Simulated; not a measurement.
# LaH₃: zone-centre modes as displacements

LaH₃ in the tetragonal space group I4/mmm, with a = 3.882 Å and c = 5.515 Å. The arrows show how the atoms move in two of the vibrations at the zone centre; half a period later all arrows turn round. Modes computed with PBEsol by linear response (a plane-wave cutoff of 1497 eV and 16 × 16 × 16 k-points), at the computed lattice constants.

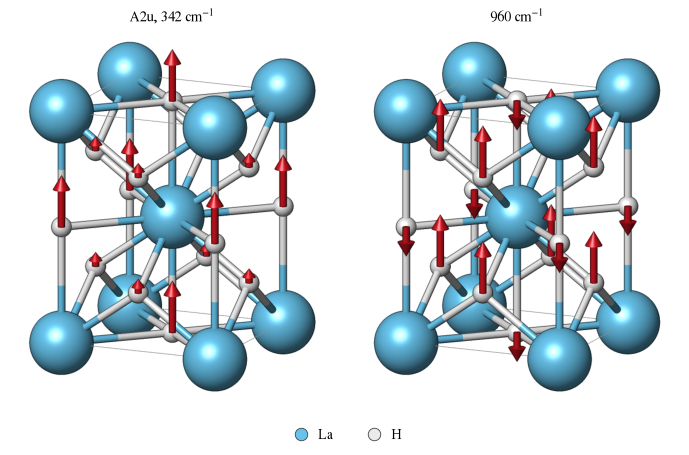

- The A2u mode at 342 cm⁻¹: the La atom stays at rest and the H atoms move.
- The mode at 960 cm⁻¹: the La atom stays at rest and the H atoms move.

Whether LaH₃ takes this structure at room conditions isn't tested here.

Cost of the run (DFPT phonons, PBEsol, LaH3, 4 atoms, k-mesh 16×16×16, cutoff 1496.6 eV): 19 min of wall time on 4 threads of Arm Neoverse N1, shared host.
